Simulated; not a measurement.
**Single-point calculation of NiSi$_{2}$**

NiSi$_{2}$ (I4/mmm, 3 atoms in the cell), computed with DFT, PBE, plane waves, PAW, no spin polarisation.

The structure derives from a Materials Project entry.

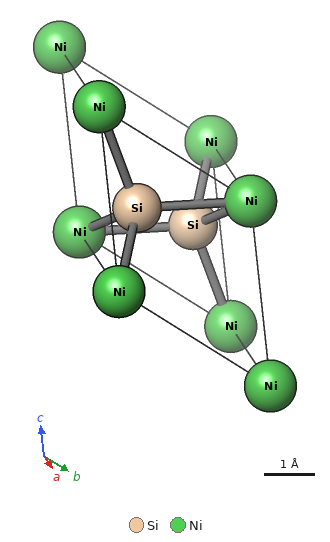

Figure 1. The input geometry (ball-and-stick view of the cell of the calculation, seen slightly off an axis).

Key numbers

| quantity | value |
| --- | --- |
| outcome | converged |
| space group (tolerance 0.01 Å) | I4/mmm (139) |
| electrons treated | 26 |
| free energy | −7112.4049 eV |
| Fermi energy | 12.826 eV |
| gap on the k-point mesh | none (metallic) |
| pressure | −0.55 GPa |
| largest force (length of the vector) | under 0.001 eV/Å |
| hardware | 4 threads of Arm Neoverse V2, 128 GiB of memory available, shared host |
| wall time | 12 s (CPU time 36 s) |
| peak memory | 0.83 GiB |

Settings chosen away from the usual ones: kpoints.mp_grid.grid set to [14, 14, 20] (from [9, 9, 13]). Warnings of the run: the k-point mesh lowers the symmetry that the run can use. The run has no spin polarisation, so a magnetic state may lie lower.

Input
```yaml
crystal:
  lattice:
    - [3.8679403904, 0.0, 0.0]
    - [0.0, 3.8679403904, 0.0]
    - [-1.9339701952, -1.9339701952, 2.7094768639]
  atoms:
    - { symbol: Si, position: [0.75, 0.25, 0.5] }
    - { symbol: Si, position: [0.25, 0.75, 0.5] }
    - { symbol: Ni, position: [0.0, 0.0, 0.0] }
basis:
  ecutwfc: 420
kpoints:
  mp_grid: { grid: [14, 14, 20] }
hamiltonian:
  xc: pbe
scf:
  occupations: { method: gaussian, width: 0.1 }
output:
  forces: true
  eigenvalues: true
  stress: true
```

Launch command:
```bash
dft run input.yaml --threads 4 --pin off --max-ram 8192MiB --backend cpu --events-out ev --progress --plain --runs-dir out
```

What the program printed
```
Warning: crystal.symmetry: narrowed to the stabiliser of the k-point mesh — unitary ops 16 → 4; excluded 12 operations that carry a point of the 14×14×20 mesh (shift [0, 0, 0]) off the mesh (the run samples exactly the mesh kpoints.mp_grid names, as under crystal.symmetry.detect: false, and its converged state has the mesh's symmetry, not the crystal's; ε∞, the Born charges and the force constants of a linear response (`dielectric:` by the response, `phonons.method: dfpt`) are averaged over those of the crystal's operations that the state keeps within a tolerance, where `mesh_tensors`, `unaveraged_element` or `gamma_mean_max_change_ev_ang2` stands beside them; a row that `dielectric.field_direction` solves alone is averaged likewise, with nothing beside; a Γ-centred mesh of equal divisions is mapped onto itself by every operation and keeps the whole group, as does a half-shifted one under kpoints.further_shifts: images)
Engine: dft, aarch64-unknown-linux-gnu
Pseudopotentials: kind: paw
Pseudopotential: Si, paw, valence charge 4, recommended cutoff 420 eV (normal), Si.paw
Pseudopotential: Ni, paw, valence charge 18, recommended cutoff 420 eV (normal), Ni.paw
Functional definition: PBE
  parameter kappa = 0.804
  parameter beta = 0.06672455060314922
  exchange = pbe_x(kappa = kappa, mu = beta*pi^2/3)
  correlation = pbe_c(beta = beta)
Crystal: 3 atoms, lattice volume = 40.536 Å³
Basis set: ecut = 420 eV, 797 PW (Γ), exchange–correlation on 54×54×54 points (8 copies of the dense FFT grid, shifted against one another)
Bands: 17, of which v1, the nominal top of the filled ones, is band 13 counted from 1 (12 counted from 0)
Symmetry: 4 space group operations
k-points: 1059 of 3920
Non-local potential: Si, projectors of the file, l = 0: 2, l = 1: 2, l = 2: 2
Non-local potential: Ni, projectors of the file, l = 0: 3, l = 1: 2, l = 2: 3, l = 3: 1
PAW form: soft (Blöchl's): semilocal exchange-correlation on the pseudo side does not see the compensation charge
PAW one-centre angular grid: Si, 110 points (default); XC on 64 Gauss nodes
PAW one-centre angular grid: Ni, 590 points (default); XC on 64 Gauss nodes
Initial density: superposition of atomic densities (neutral atoms: chi_scale 0, normalization atom), corrected by the library's trained network
Initial wavefunctions: pseudopotential atomic-orbital guess
Functional: x = pbe(κ = 0.804, μ = 0.2195149727645171), c = pbe(β = 0.06672455060314922)
SCF iter   1: F=—  HF=-7112.407476 eV  |F-HF|=—  |Δ(HF+E_count)|=         —  Δρ=1.01e-2  dr2=2.93e-2  ethr=1.77e-3  ⟨swp⟩=5.0  Hψ=92392  notcnv=0
preconditioner: auto → Kerker (q_TF=auto, 2.534 Å⁻¹)  [metal: Δε(μ)=0.010 eV  Ē_g=8.037 eV  σ=0.100 eV  W_gap=0.06  n_scr=14 (ndim 8)  ℏωp=24.7 eV  f_vac=0.000  D(μ)=0.90/eV (n_scr^D=8)]
SCF iter   2: F=—  HF=-7112.405266 eV  |F-HF|=—  |Δ(HF+E_count)|=   2.21e-3  Δρ=3.16e-3  dr2=3.70e-3  ethr=1.13e-4  ⟨swp⟩=1.7  Hψ=27306  notcnv=0
SCF iter   3: F=—  HF=-7112.404915 eV  |F-HF|=—  |Δ(HF+E_count)|=   3.51e-4  Δρ=7.87e-4  dr2=3.06e-4  ethr=1.42e-5  ⟨swp⟩=1.0  Hψ=17962  notcnv=0
SCF iter   4: F=—  HF=-7112.404923 eV  |F-HF|=—  |Δ(HF+E_count)|=   8.07e-6  Δρ=2.42e-4  dr2=2.28e-5  ethr=1.18e-6  ⟨swp⟩=2.8  Hψ=28688  notcnv=0
SCF iter   5: F=—  HF=-7112.404941 eV  |F-HF|=—  |Δ(HF+E_count)|=   1.82e-5  Δρ=7.01e-5  dr2=3.36e-6  ethr=8.76e-8  ⟨swp⟩=2.1  Hψ=22854  notcnv=0
SCF iter   6: F=—  HF=-7112.404943 eV  |F-HF|=—  |Δ(HF+E_count)|=   2.14e-6  Δρ=2.04e-5  dr2=2.55e-7  ethr=1.29e-8  ⟨swp⟩=2.3  Hψ=26947  notcnv=0
SCF iter   7: F=-7112.404944 eV  HF=-7112.404944 eV  |F-HF|=4.72e-8  |Δ(HF+E_count)|=   1.23e-7  Δρ=1.26e-5  dr2=6.87e-8  ethr=3.85e-10  ⟨swp⟩=5.6  Hψ=82422  notcnv=0
SCF 1 converged in 7 iterations: F = -7112.404944 eV  dr2 = 6.87e-8
  greatest PAW one-centre occupation: 1.000 electrons in one spin orbital (limit 2), on the Ni atom at site 2 (counted from 0), in its partial waves of l = 1
```

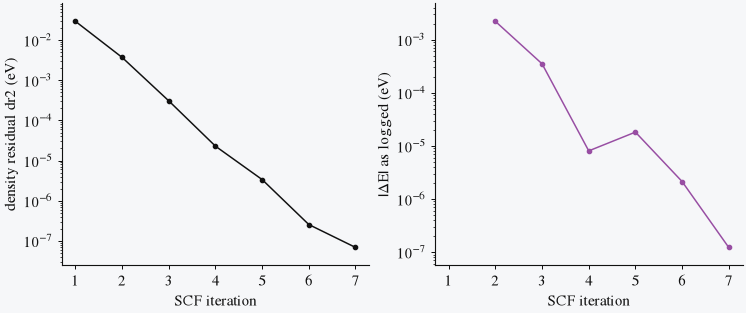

Figure 2. Convergence of the self-consistent field: density residual dr2 and size of the energy change against the SCF iteration. The residual falls at every step.

```
SCF converged after 7 iterations
Free energy (F): -7112.404944 eV
Harris-Foulkes:  -7112.404944 eV  (|F-HF|=4.72e-8)
Internal energy: -7112.400602 eV  (E = F + TS)
E sigma→0 (E₀):  -7112.402773 eV
Entropy (-TS):   -0.004341 eV (-1.447 meV/atom)
Fermi energy:    12.826280 eV
--- Per-component energies (eV) ---
  E_band       = -352.582239
  E_kinetic    = 368.956393
  E_local      = -4940.094095  (includes V_loc(G=0)·N_el)
  E_nonlocal   = 679.758233
  E_hartree    = 2135.295346
  E_xc         = -198.684629
  E_vxc        = -207.696874  (∫ρ·V_xc dr)
  E_paw        = -2651.548219  (= ΣΔE_a)
  E_vpaw       = -524.073655  (= ΣTr[D̂ρ^β])
  E_aug_tail   = 0.000514  (compensation charges beyond the density's cutoff)
  E_ewald      = -2506.084146
  E_smearing   = -0.004341  (= −TS)
  E_closure    = 0.000000  (closes the sum)
  Σ components = -7112.404944   (vs F -7112.404944, Δ=0.00e0)
--- Forces (eV/Å), atoms counted from 1 ---
  atom   1  Si     0.00022077    -0.00022077     0.00000000
  atom   2  Si    -0.00022077     0.00022077     0.00000000
  atom   3  Ni     0.00000000     0.00000000     0.00000000
  max |Σ_I F_I| component: 1.48e-31 eV/Å
--- Stress (GPa, compression-positive) ---
       -0.728332       0.000988       0.012095
        0.000988      -0.728332       0.012095
        0.012095       0.012095      -0.207425
  P = ⅓ Tr σ = -0.5547 GPa (-5.547 kbar)
--- Band table (eV; the first three rows and the last of 1059) ---
  k-point 0: bands = ["-91.6803", "-52.0760", "-52.0754", "-52.0746", "-0.7969", "7.7675", "7.8004", "7.8010", "9.4558", "9.4823", "12.3245", "14.4400", "14.5568", "14.5574", "15.0916", "15.0920", "15.1980"]
  k-point 1: bands = ["-91.6803", "-52.0760", "-52.0754", "-52.0747", "-0.7477", "7.6826", "7.8037", "7.8042", "9.4539", "9.4652", "12.3251", "13.9030", "13.9035", "14.6038", "14.9902", "15.8063", "15.8067"]
  k-point 2: bands = ["-91.6803", "-52.0761", "-52.0754", "-52.0747", "-0.6003", "7.4533", "7.8143", "7.8149", "9.3655", "9.4928", "12.3273", "13.1082", "13.1088", "14.3513", "15.0686", "16.2409", "16.7472"]
  k-point 1058: bands = ["-91.6803", "-52.0768", "-52.0756", "-52.0749", "3.0554", "4.9675", "5.6669", "8.3785", "8.4793", "9.3545", "9.3890", "9.5136", "9.8608", "12.4264", "14.3143", "20.5429", "20.7986"]
```
